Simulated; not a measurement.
# Cu: convergence and cost, part 2 of 2

This session on Cu sets out to sweep the mixing preconditioner, then test the SCF method.

DFT PBEsol, scalar-relativistic, plane waves, PAW.

## (8) SCF method: broyden

input.yaml

```yaml
crystal:
  lattice:
    - [-1.44279332, 1.44279332, 1.37608145]
    - [1.44279332, -1.44279332, 1.37608145]
    - [1.44279332, 1.44279332, -1.37608145]
  atoms:
    - { symbol: Cu, position: [0.0, 0.0, 0.0] }
basis:
  ecutwfc: 420
kpoints:
  mp_grid: { grid: [20, 20, 20] }
hamiltonian:
  xc: pbesol
scf:
  occupations: { method: gaussian, width: 0.1 }
  mixing: { algorithm: broyden }
  max_iter: 120
  lower_state_search: "off"
  initial_density: { chi_scale: 0, normalization: atom }
output:
  forces: true
  stress: true
  eigenvalues: true
```

The run is started by

```sh
dft run input.yaml --threads 1 --pin off --max-ram 2560MiB --backend cpu --events-out ev --progress --plain --runs-dir out
```

What it wrote:

```text
Warning: RAYON_NUM_THREADS=1 ignored (pool sized by the plan → 1); use --threads N
Engine: dft, aarch64-unknown-linux-gnu
Pseudopotentials: kind: paw
Pseudopotential: Cu, paw, valence charge 19, recommended cutoff 420 eV (normal), Cu.paw
Functional definition: PBEsol
  exchange = pbesol_x
  correlation = pbesol_c
Crystal: 1 atoms, lattice volume = 11.458 Å³
Basis set: ecut = 420 eV, 225 PW (Γ), exchange–correlation on 36×36×36 points (8 copies of the dense FFT grid, shifted against one another)
Bands: 14, of which v1, the nominal top of the filled ones, is band 10 counted from 1 (9 counted from 0)
Symmetry: 16 space group operations
Space group: I4/mmm (ITA 139), of the structure as read, at distance tolerance 2.3e-5 Å
k-points: 641 of 8000
Non-local potential: Cu, projectors of the file, l = 0: 3, l = 1: 2, l = 2: 3, l = 3: 1
PAW form: soft (Blöchl's): semilocal exchange-correlation on the pseudo side does not see the compensation charge
PAW frozen core: Cu, regenerated for the run's functional, and the local potential with it (the file was generated under x = pbe(κ = 0.804, μ = 0.2195149727645171), c = pbe(β = 0.06672455060314922))
PAW one-centre angular grid: Cu, 590 points (default); XC on 64 Gauss nodes
Initial density: superposition of atomic densities (neutral atoms: chi_scale 0, normalization atom)
Initial wavefunctions: pseudopotential atomic-orbital guess
Functional: x = pbesol(κ = 0.804, μ = 0.12345679012345678), c = pbesol(β = 0.046)
SCF iter   1: F=—  HF=-6589.829618 eV  |F-HF|=—  |Δ(HF+E_count)|=         —  Δρ=2.86e-1  dr2=5.70e0  ethr=3.10e-3  ⟨swp⟩=5.3  Hψ=44108  notcnv=0
preconditioner: auto → none  [metal: Δε(μ)=0.020 eV  Ē_g=16.284 eV  σ=0.100 eV  W_gap=0.11  n_scr=0 (ndim 8)  ℏωp=36.4 eV  f_vac=0.000  D(μ)=0.31/eV (n_scr^D=0)]
SCF iter   2: F=—  HF=-6590.565293 eV  |F-HF|=—  |Δ(HF+E_count)|=   7.36e-1  Δρ=2.95e-1  dr2=5.10e0  ethr=3.10e-3  ⟨swp⟩=3.1  Hψ=25746  notcnv=0  defer=247  κ⁻¹=1.0e0(r=1)
SCF iter   3: F=—  HF=-6588.768963 eV  |F-HF|=—  |Δ(HF+E_count)|=    1.80e0  Δρ=4.88e-2  dr2=1.73e-1  ethr=3.10e-3  ⟨swp⟩=3.0  Hψ=24330  notcnv=0  defer=281  κ⁻¹=3.7e-4(r=2)
SCF iter   4: F=—  HF=-6588.733220 eV  |F-HF|=—  |Δ(HF+E_count)|=   3.57e-2  Δρ=5.47e-3  dr2=1.69e-3  ethr=9.11e-4  ⟨swp⟩=2.1  Hψ=16321  notcnv=0  defer=261  κ⁻¹=4.8e-7(r=3)
SCF iter   5: F=—  HF=-6588.733081 eV  |F-HF|=—  |Δ(HF+E_count)|=   1.39e-4  Δρ=9.52e-4  dr2=5.52e-5  ethr=8.90e-6  ⟨swp⟩=2.4  Hψ=12883  notcnv=0  defer=261  κ⁻¹=4.1e-8(r=4)
SCF iter   6: F=—  HF=-6588.733084 eV  |F-HF|=—  |Δ(HF+E_count)|=   3.30e-6  Δρ=4.82e-4  dr2=1.44e-5  ethr=2.91e-7  ⟨swp⟩=1.0  Hψ=8800  notcnv=0  defer=261  κ⁻¹=1.7e-10(r=5)
SCF iter   7: F=-6588.733082 eV  HF=-6588.733082 eV  |F-HF|=1.19e-8  |Δ(HF+E_count)|=   2.25e-6  Δρ=1.04e-5  dr2=1.00e-8  ethr=5.26e-10  ⟨swp⟩=5.3  Hψ=40698  notcnv=0
SCF 1 converged in 7 iterations: F = -6588.733082 eV  dr2 = 1.00e-8
SCF converged after 7 iterations
Stability not checked: this state was not tested for a lower state beside it, because the mixer in use, unlike msr1, does not test its closes by its own steps (another_mixer; see scf.mixing.algorithm and scf.lower_state_search)
Free energy (F): -6588.733082 eV
Harris-Foulkes:  -6588.733082 eV  (|F-HF|=1.19e-8)
Internal energy: -6588.730894 eV  (E = F + TS)
E sigma→0 (E₀):  -6588.731988 eV
Entropy (-TS):   -0.002188 eV (-2.188 meV/atom)
Fermi energy:    17.251272 eV
--- Per-component energies (eV) ---
  E_band       = -350.320192
  E_kinetic    = 300.466683
  E_local      = -3993.429214  (includes V_loc(G=0)·N_el)
  E_nonlocal   = 391.315920
  E_hartree    = 1757.947045
  E_xc         = -89.265058
  E_vxc        = -115.707793  (∫ρ·V_xc dr)
  E_paw        = -1626.038074  (= ΣΔE_a)
  E_vpaw       = -448.866444  (= ΣTr[D̂ρ^β])
  E_aug_tail   = 0.000255  (compensation charges beyond the density's cutoff)
  E_ewald      = -3329.934651
  E_core_change = 0.206202  (= ΣΔE_core)
  E_smearing   = -0.002188  (= −TS)
  E_closure    = -0.000000  (closes the sum)
  Σ components = -6588.733082   (vs F -6588.733082, Δ=0.00e0)
--- Forces (eV/Å), atoms counted from 1 ---
  atom   1  Cu     0.00000000     0.00000000     0.00000000
  max |Σ_I F_I| component: 9.86e-32 eV/Å
--- Stress (GPa, compression-positive) ---
       -1.240108      -0.000000       0.000000
       -0.000000      -1.240108       0.000000
        0.000000      -0.000000      -1.793598
  P = ⅓ Tr σ = -1.4246 GPa (-14.246 kbar)
--- Band table (eV; the first three rows and the last of 641) ---
  k-point 0: bands = ["-95.0902", "-52.5462", "-52.5406", "-52.5406", "7.5688", "13.9363", "14.1349", "14.1349", "15.0268", "15.2403", "42.0931", "42.0931", "43.3523", "45.8398"]
  k-point 1: bands = ["-95.0898", "-52.5472", "-52.5437", "-52.5405", "7.6645", "13.9380", "14.1181", "14.1727", "15.0074", "15.2384", "40.7616", "42.0514", "43.1006", "44.7932"]
  k-point 2: bands = ["-95.0886", "-52.5528", "-52.5501", "-52.5402", "7.9488", "13.9401", "14.0696", "14.2835", "14.9569", "15.2332", "38.2674", "41.6488", "42.5338", "43.8212"]
  k-point 640: bands = ["-95.0587", "-52.6400", "-52.6400", "-52.6336", "12.4158", "12.4622", "15.7200", "15.7200", "15.7714", "24.8865", "24.8865", "26.7266", "30.6036", "31.2202"]
```

Wall time 7.6 s (1 thread of Arm Neoverse V1, shared host); peak memory 0.35 GiB.

Result: -6588.7320 eV/atom at zero smearing, pressure -1.42 GPa and no gap on the mesh.

## (9) SCF method: msr1

Changes to input.yaml since step 8:

```diff
@@ -15,3 +15,3 @@
   occupations: { method: gaussian, width: 0.1 }
-  mixing: { algorithm: broyden }
+  mixing: { algorithm: msr1 }
   max_iter: 120
```

The run is started by

```sh
dft run input.yaml --threads 1 --pin off --max-ram 2560MiB --backend cpu --events-out ev --progress --plain --runs-dir out
```

What it wrote:

```text
Warning: RAYON_NUM_THREADS=1 ignored (pool sized by the plan → 1); use --threads N
[... 6 set-up lines as earlier in the session ...]
Crystal: 1 atoms, lattice volume = 11.458 Å³
Basis set: ecut = 420 eV, 225 PW (Γ), exchange–correlation on 36×36×36 points (8 copies of the dense FFT grid, shifted against one another)
Bands: 14, of which v1, the nominal top of the filled ones, is band 10 counted from 1 (9 counted from 0)
[... 2 set-up lines as earlier in the session ...]
k-points: 641 of 8000
[... 7 set-up lines as earlier in the session ...]
SCF iter   1: F=—  HF=-6589.829619 eV  |F-HF|=—  |Δ(HF+E_count)|=         —  Δρ=2.86e-1  dr2=5.70e0  ethr=3.10e-3  ⟨swp⟩=5.3  Hψ=44108  notcnv=0
preconditioner: auto → none  [metal: Δε(μ)=0.020 eV  Ē_g=16.284 eV  σ=0.100 eV  W_gap=0.11  n_scr=0 (ndim 8)  ℏωp=36.4 eV  f_vac=0.000  D(μ)=0.31/eV (n_scr^D=0)]
SCF iter   2: F=—  HF=-6590.565293 eV  |F-HF|=—  |Δ(HF+E_count)|=   7.36e-1  Δρ=2.95e-1  dr2=5.10e0  ethr=3.10e-3  ⟨swp⟩=3.1  Hψ=25746  notcnv=0  defer=247
SCF iter   3: F=—  HF=-6588.751584 eV  |F-HF|=—  |Δ(HF+E_count)|=    1.81e0  Δρ=1.25e-2  dr2=1.54e-2  ethr=3.10e-3  ⟨swp⟩=2.9  Hψ=23859  notcnv=0  defer=281
SCF iter   4: F=—  HF=-6588.734679 eV  |F-HF|=—  |Δ(HF+E_count)|=   1.69e-2  Δρ=9.77e-3  dr2=7.56e-3  ethr=8.11e-5  ⟨swp⟩=2.4  Hψ=19578  notcnv=0  defer=265
SCF iter   5: F=—  HF=-6588.733134 eV  |F-HF|=—  |Δ(HF+E_count)|=   1.54e-3  Δρ=2.66e-3  dr2=4.38e-4  ethr=3.98e-5  ⟨swp⟩=2.0  Hψ=12286  notcnv=0  defer=265
SCF iter   6: F=—  HF=-6588.733086 eV  |F-HF|=—  |Δ(HF+E_count)|=   4.81e-5  Δρ=5.91e-4  dr2=2.28e-5  ethr=2.30e-6  ⟨swp⟩=1.1  Hψ=8865  notcnv=0  defer=265
SCF iter   7: F=—  HF=-6588.733082 eV  |F-HF|=—  |Δ(HF+E_count)|=   4.55e-6  Δρ=3.89e-5  dr2=1.08e-7  ethr=1.20e-7  ⟨swp⟩=1.8  Hψ=11090  notcnv=0  defer=265
SCF iter   8: F=-6588.733082 eV  HF=-6588.733082 eV  |F-HF|=3.64e-10  |Δ(HF+E_count)|=   2.84e-9  Δρ=3.49e-6  dr2=8.67e-10  ethr=5.26e-10  ⟨swp⟩=5.7  Hψ=30949  notcnv=0
SCF 1 converged in 8 iterations: F = -6588.733082 eV  dr2 = 8.67e-10
SCF converged after 8 iterations
Free energy (F): -6588.733082 eV
Harris-Foulkes:  -6588.733082 eV  (|F-HF|=3.64e-10)
Internal energy: -6588.730894 eV  (E = F + TS)
E sigma→0 (E₀):  -6588.731988 eV
Entropy (-TS):   -0.002188 eV (-2.188 meV/atom)
Fermi energy:    17.251160 eV
--- Per-component energies (eV) ---
  E_band       = -350.323238
  E_kinetic    = 300.466479
  E_local      = -3993.438660  (includes V_loc(G=0)·N_el)
  E_nonlocal   = 391.317833
  E_hartree    = 1757.955035
  E_xc         = -89.264739
  E_vxc        = -115.707373  (∫ρ·V_xc dr)
  E_paw        = -1626.038648  (= ΣΔE_a)
  E_vpaw       = -448.869357  (= ΣTr[D̂ρ^β])
  E_aug_tail   = 0.000255  (compensation charges beyond the density's cutoff)
  E_ewald      = -3329.934651
  E_core_change = 0.206202  (= ΣΔE_core)
  E_smearing   = -0.002188  (= −TS)
  E_closure    = -0.000000  (closes the sum)
  Σ components = -6588.733082   (vs F -6588.733082, Δ=0.00e0)
--- Forces (eV/Å), atoms counted from 1 ---
  atom   1  Cu     0.00000000     0.00000000     0.00000000
  max |Σ_I F_I| component: 1.11e-31 eV/Å
--- Stress (GPa, compression-positive) ---
       -1.239728       0.000000       0.000000
        0.000000      -1.239728       0.000000
        0.000000       0.000000      -1.793312
  P = ⅓ Tr σ = -1.4243 GPa (-14.243 kbar)
--- Band table (eV; the first three rows and the last of 641) ---
  k-point 0: bands = ["-95.0904", "-52.5463", "-52.5408", "-52.5408", "7.5688", "13.9361", "14.1347", "14.1347", "15.0267", "15.2401", "42.0931", "42.0931", "43.3523", "45.8397"]
  k-point 1: bands = ["-95.0900", "-52.5474", "-52.5439", "-52.5407", "7.6644", "13.9379", "14.1179", "14.1725", "15.0072", "15.2382", "40.7616", "42.0514", "43.1006", "44.7932"]
  k-point 2: bands = ["-95.0888", "-52.5530", "-52.5503", "-52.5404", "7.9487", "13.9399", "14.0694", "14.2833", "14.9567", "15.2330", "38.2674", "41.6488", "42.5338", "43.8211"]
  k-point 640: bands = ["-95.0589", "-52.6401", "-52.6401", "-52.6338", "12.4157", "12.4621", "15.7198", "15.7198", "15.7712", "24.8865", "24.8865", "26.7266", "30.6035", "31.2201"]
```

Run time: 7.7 s. Hardware: 1 thread of Arm Neoverse V1, shared host; peak memory 0.35 GiB.

This run gives -6588.7320 eV/atom at zero smearing, pressure -1.42 GPa and no gap on the mesh.

## (10) SCF method: direct-min

Changes to input.yaml since step 9:

```diff
@@ -15,6 +15,3 @@
   occupations: { method: gaussian, width: 0.1 }
-  mixing: { algorithm: msr1 }
-  max_iter: 120
-  lower_state_search: "off"
-  initial_density: { chi_scale: 0, normalization: atom }
+  algorithm: direct_min
 output:
```

The run is started by

```sh
dft run input.yaml --threads 1 --pin off --max-ram 2560MiB --backend cpu --events-out ev --progress --plain --runs-dir out
```

What it wrote:

```text
Warning: RAYON_NUM_THREADS=1 ignored (pool sized by the plan → 1); use --threads N
[... 6 set-up lines as earlier in the session ...]
Crystal: 1 atoms, lattice volume = 11.458 Å³
Basis set: ecut = 420 eV, 225 PW (Γ), exchange–correlation on 36×36×36 points (8 copies of the dense FFT grid, shifted against one another)
Bands: 14, of which v1, the nominal top of the filled ones, is band 10 counted from 1 (9 counted from 0)
[... 2 set-up lines as earlier in the session ...]
k-points: 641 of 8000
[... 4 set-up lines as earlier in the session ...]
Initial density: superposition of atomic densities (neutral atoms: chi_scale 0, normalization atom), corrected by the library's trained network
[... 2 set-up lines as earlier in the session ...]
SCF iter   1: F=—  HF=-6588.739735 eV  |F-HF|=—  |Δ(HF+E_count)|=         —  Δρ=2.20e-2  dr2=2.88e-2  ethr=1.77e-3  ⟨swp⟩=7.2  Hψ=39267  notcnv=0
preconditioner: auto → none  [metal: Δε(μ)=0.038 eV  Ē_g=17.460 eV  σ=0.100 eV  W_gap=0.21  n_scr=0 (ndim 8)  ℏωp=36.4 eV  f_vac=0.000  D(μ)=0.42/eV (n_scr^D=0)]
SCF iter   2: F=—  HF=-6588.734875 eV  |F-HF|=—  |Δ(HF+E_count)|=   4.86e-3  Δρ=7.84e-3  dr2=3.26e-3  ethr=1.51e-4  ⟨swp⟩=3.0  Hψ=21531  notcnv=0  defer=7
iter 3 solved again at ethr=3.37e-9 eV; its pass at ethr=1.72e-5 eV (dr2=6.40e-7 eV) is discarded
SCF iter   3: F=—  HF=-6588.733083 eV  |F-HF|=—  |Δ(HF+E_count)|=   1.79e-3  Δρ=1.18e-4  dr2=1.32e-6  ethr=3.37e-9  ⟨swp⟩=4.2  Hψ=42708  notcnv=0
eigensolver tolerance schedule calibrated: the retry pair's looser diagonalisation under-reported the residual by θ = 0.52 (0.14/decade); ethr = c·dr2/N_el runs at the constant in force after the calibration composes with the one it found (an armed cap, an earlier calibration), c = 5.2e-2
SCF iter   4: F=-6588.733082 eV  HF=-6588.733082 eV  |F-HF|=3.39e-10  |Δ(HF+E_count)|=   7.85e-7  Δρ=1.40e-6  dr2=8.38e-11  ethr=3.37e-9  ⟨swp⟩=2.0  Hψ=15105  notcnv=0
the search or the solves at the SCF's close seem to have found levels that the self-consistency loop had missed (the run counts 1). By its estimate they hold under 1e-12 electrons; where the run keeps them, the occupations were computed again with them
SCF 1 converged in 4 iterations: F = -6588.733082 eV  dr2 = 8.38e-11
  Residual-converged pass: ⟨swp⟩=3.2  Hψ=20993  notcnv=0  max |occ|·‖R‖ = 6.6e-6 eV (tolerance 6.7e-6 eV)  dr2=1.73e-10  dr2_onsite=3.48e-10  max |Δocc| = 9.5e-10
SCF converged after 4 iterations
Stability not checked: this state was not tested for a lower state beside it, because a direct minimisation reached the state, and no test of it is asked (direct_minimisation; see scf.lower_state_search)
Free energy (F): -6588.733082 eV
Harris-Foulkes:  -6588.733082 eV  (|F-HF|=3.39e-10)
Internal energy: -6588.730894 eV  (E = F + TS)
E sigma→0 (E₀):  -6588.731988 eV
Entropy (-TS):   -0.002188 eV (-2.188 meV/atom)
Fermi energy:    17.251172 eV
--- Per-component energies (eV) ---
  E_band       = -350.322804
  E_kinetic    = 300.466437
  E_local      = -3993.437435  (includes V_loc(G=0)·N_el)
  E_nonlocal   = 391.316629
  E_hartree    = 1757.954004
  E_xc         = -89.264776
  E_vxc        = -115.707421  (∫ρ·V_xc dr)
  E_paw        = -1626.037558  (= ΣΔE_a)
  E_vpaw       = -448.870006  (= ΣTr[D̂ρ^β])
  E_aug_tail   = 0.000255  (compensation charges beyond the density's cutoff)
  E_ewald      = -3329.934651
  E_core_change = 0.206202  (= ΣΔE_core)
  E_smearing   = -0.002188  (= −TS)
  E_closure    = -0.000000  (closes the sum)
  Σ components = -6588.733082   (vs F -6588.733082, Δ=0.00e0)
--- Forces (eV/Å), atoms counted from 1 ---
  atom   1  Cu     0.00000000     0.00000000     0.00000000
  max |Σ_I F_I| component: 5.05e-29 eV/Å
--- Stress (GPa, compression-positive) ---
       -1.239774       0.000000       0.000000
        0.000000      -1.239774       0.000000
        0.000000       0.000000      -1.793347
  P = ⅓ Tr σ = -1.4243 GPa (-14.243 kbar)
--- Band table (eV; the first three rows and the last of 641) ---
  k-point 0: bands = ["-95.0904", "-52.5463", "-52.5407", "-52.5407", "7.5688", "13.9361", "14.1348", "14.1348", "15.0267", "15.2401", "42.0931", "42.0931", "43.3523", "45.8397"]
  k-point 1: bands = ["-95.0900", "-52.5473", "-52.5438", "-52.5406", "7.6644", "13.9379", "14.1180", "14.1725", "15.0073", "15.2382", "40.7616", "42.0513", "43.1006", "44.7932"]
  k-point 2: bands = ["-95.0887", "-52.5529", "-52.5503", "-52.5404", "7.9487", "13.9399", "14.0694", "14.2834", "14.9568", "15.2331", "38.2674", "41.6488", "42.5338", "43.8211"]
  k-point 640: bands = ["-95.0589", "-52.6401", "-52.6401", "-52.6338", "12.4157", "12.4621", "15.7198", "15.7198", "15.7713", "24.8865", "24.8865", "26.7266", "30.6035", "31.2201"]
```

Run time: 14 s. Hardware: 1 thread of Arm Neoverse V1, shared host; peak memory 0.55 GiB.

Read-out: -6588.7320 eV/atom at zero smearing, pressure -1.42 GPa and no gap on the mesh.

## (11) SCF method set to davidson

Changes to input.yaml since step 10:

```diff
@@ -15,3 +15,3 @@
   occupations: { method: gaussian, width: 0.1 }
-  algorithm: direct_min
+  eigensolver: { kind: davidson }
 output:
```

The run is started by

```sh
dft run input.yaml --threads 1 --pin off --max-ram 2560MiB --backend cpu --events-out ev --progress --plain --runs-dir out
```

What it wrote:

```text
Warning: RAYON_NUM_THREADS=1 ignored (pool sized by the plan → 1); use --threads N
[... 6 set-up lines as earlier in the session ...]
Crystal: 1 atoms, lattice volume = 11.458 Å³
Basis set: ecut = 420 eV, 225 PW (Γ), exchange–correlation on 36×36×36 points (8 copies of the dense FFT grid, shifted against one another)
Bands: 14, of which v1, the nominal top of the filled ones, is band 10 counted from 1 (9 counted from 0)
[... 2 set-up lines as earlier in the session ...]
k-points: 641 of 8000
[... 7 set-up lines as earlier in the session ...]
SCF iter   1: F=—  HF=-6588.739735 eV  |F-HF|=—  |Δ(HF+E_count)|=         —  Δρ=2.20e-2  dr2=2.88e-2  ethr=1.77e-3  ⟨swp⟩=7.2  Hψ=39267  notcnv=0
preconditioner: auto → none  [metal: Δε(μ)=0.038 eV  Ē_g=17.460 eV  σ=0.100 eV  W_gap=0.21  n_scr=0 (ndim 8)  ℏωp=36.4 eV  f_vac=0.000  D(μ)=0.42/eV (n_scr^D=0)]
iter 2 solved again at ethr=8.15e-8 eV; its pass at ethr=1.51e-4 eV (dr2=1.55e-5 eV) is discarded
SCF iter   2: F=—  HF=-6588.733042 eV  |F-HF|=—  |Δ(HF+E_count)|=   6.69e-3  Δρ=8.99e-4  dr2=2.97e-5  ethr=8.15e-8  ⟨swp⟩=4.1  Hψ=42790  notcnv=0  defer=3
eigensolver tolerance schedule calibrated: the retry pair's looser diagonalisation under-reported the residual by θ = 0.48 (0.15/decade); ethr = c·dr2/N_el runs at the constant in force after the calibration composes with the one it found (an armed cap, an earlier calibration), c = 4.7e-2
SCF iter   3: F=—  HF=-6588.733051 eV  |F-HF|=—  |Δ(HF+E_count)|=   8.29e-6  Δρ=1.03e-3  dr2=4.89e-5  ethr=7.31e-8  ⟨swp⟩=4.0  Hψ=24572  notcnv=0  defer=1
SCF iter   4: F=—  HF=-6588.733082 eV  |F-HF|=—  |Δ(HF+E_count)|=   3.11e-5  Δρ=1.16e-4  dr2=6.31e-7  ethr=7.31e-8  ⟨swp⟩=2.3  Hψ=15280  notcnv=0
iter 5 did not close the SCF: its close was put off for the readings that it lacked (scf_convergence_deferred on its scf_iter line)
SCF iter   5: F=-6588.733082 eV  HF=-6588.733082 eV  |F-HF|=2.49e-9  |Δ(HF+E_count)|=   6.61e-8  Δρ=1.09e-5  dr2=4.98e-9  ethr=1.56e-9  ⟨swp⟩=3.3  Hψ=19947  notcnv=0
SCF iter   6: F=-6588.733082 eV  HF=-6588.733082 eV  |F-HF|=2.46e-11  |Δ(HF+E_count)|=   1.50e-9  Δρ=1.06e-6  dr2=3.34e-11  ethr=1.23e-11  ⟨swp⟩=3.9  Hψ=21871  notcnv=0
the search or the solves at the SCF's close seem to have found levels that the self-consistency loop had missed (the run counts 1). By its estimate they hold under 1e-12 electrons; where the run keeps them, the occupations were computed again with them
SCF 1 converged in 6 iterations: F = -6588.733082 eV  dr2 = 3.34e-11
  Residual-converged pass: ⟨swp⟩=2.0  Hψ=13014  notcnv=0  max |occ|·‖R‖ = 6.6e-6 eV (tolerance 6.7e-6 eV)  dr2=3.35e-11  dr2_onsite=2.44e-11  max |Δocc| = 1.1e-10
SCF converged after 6 iterations
Free energy (F): -6588.733082 eV
Harris-Foulkes:  -6588.733082 eV  (|F-HF|=2.46e-11)
Internal energy: -6588.730894 eV  (E = F + TS)
E sigma→0 (E₀):  -6588.731988 eV
Entropy (-TS):   -0.002188 eV (-2.188 meV/atom)
Fermi energy:    17.251169 eV
--- Per-component energies (eV) ---
  E_band       = -350.322926
  E_kinetic    = 300.466487
  E_local      = -3993.437575  (includes V_loc(G=0)·N_el)
  E_nonlocal   = 391.317628
  E_hartree    = 1757.954119
  E_xc         = -89.264772
  E_vxc        = -115.707416  (∫ρ·V_xc dr)
  E_paw        = -1626.038587  (= ΣΔE_a)
  E_vpaw       = -448.870429  (= ΣTr[D̂ρ^β])
  E_aug_tail   = 0.000255  (compensation charges beyond the density's cutoff)
  E_ewald      = -3329.934651
  E_core_change = 0.206202  (= ΣΔE_core)
  E_smearing   = -0.002188  (= −TS)
  E_closure    = 0.000000  (closes the sum)
  Σ components = -6588.733082   (vs F -6588.733082, Δ=0.00e0)
--- Forces (eV/Å), atoms counted from 1 ---
  atom   1  Cu     0.00000000     0.00000000     0.00000000
  max |Σ_I F_I| component: 9.86e-32 eV/Å
--- Stress (GPa, compression-positive) ---
       -1.239768       0.000000       0.000000
        0.000000      -1.239768       0.000000
        0.000000       0.000000      -1.793316
  P = ⅓ Tr σ = -1.4243 GPa (-14.243 kbar)
--- Band table (eV; the first three rows and the last of 641) ---
  k-point 0: bands = ["-95.0904", "-52.5463", "-52.5407", "-52.5407", "7.5688", "13.9361", "14.1348", "14.1348", "15.0267", "15.2401", "42.0931", "42.0931", "43.3523", "45.8397"]
  k-point 1: bands = ["-95.0900", "-52.5473", "-52.5439", "-52.5406", "7.6644", "13.9379", "14.1180", "14.1725", "15.0073", "15.2382", "40.7616", "42.0513", "43.1006", "44.7932"]
  k-point 2: bands = ["-95.0888", "-52.5530", "-52.5503", "-52.5404", "7.9487", "13.9399", "14.0694", "14.2834", "14.9567", "15.2331", "38.2674", "41.6488", "42.5338", "43.8211"]
  k-point 640: bands = ["-95.0589", "-52.6401", "-52.6401", "-52.6338", "12.4157", "12.4621", "15.7198", "15.7198", "15.7712", "24.8865", "24.8865", "26.7266", "30.6035", "31.2201"]
```

Run time: 9.2 s. Hardware: 1 thread of Arm Neoverse V1, shared host; peak memory 0.34 GiB.

Read-out: -6588.7320 eV/atom at zero smearing, pressure -1.42 GPa and no gap on the mesh.

## (12) The sweep of the SCF method side by side

Broyden and MSR1 are mixers and start from plain atomic densities here; direct minimisation and the Davidson eigensolver start from the program's default start, so the two pairs are not like for like.

| SCF method | converged | SCF cycles | energy above the lowest (meV/atom) | CPU time |
| --- | --- | --- | --- | --- |
| broyden | yes | 7 | 0.00 | 7.6 s |
| msr1 | yes | 8 | 0.00 | 7.7 s |
| direct-min | yes | 4 | 0.00 | 14 s |
| davidson | yes | 6 | 0.00 | 9.3 s |

The times were taken beside other jobs on the same host; read them as orders of magnitude.

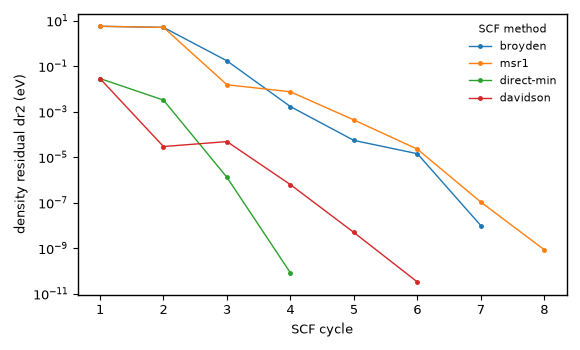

Density residual by cycle (the first 60 at most).

## (13) What came out

What follows sums up all 2 parts.

| quantity | value |
| --- | --- |
| fewest cycles, mixing preconditioner | 8 with none, kerker and resta |
| fewest cycles, SCF method | 4 with direct-min |

In words: For the mixing preconditioner, the fewest cycles, 8, come with none, kerker and resta; the most, 9, with ldos. A difference of one cycle can be an accident of the threshold. The converged energies agree, as they must where the state is the same. Cycles by SCF method: 4 for direct-min, up to 8 for msr1. Cycles differ in cost: the least time, 7.6 s, goes to broyden, and the two pairs had different starts. All converged runs end on the same energy: here the setting changes the path, not the answer.
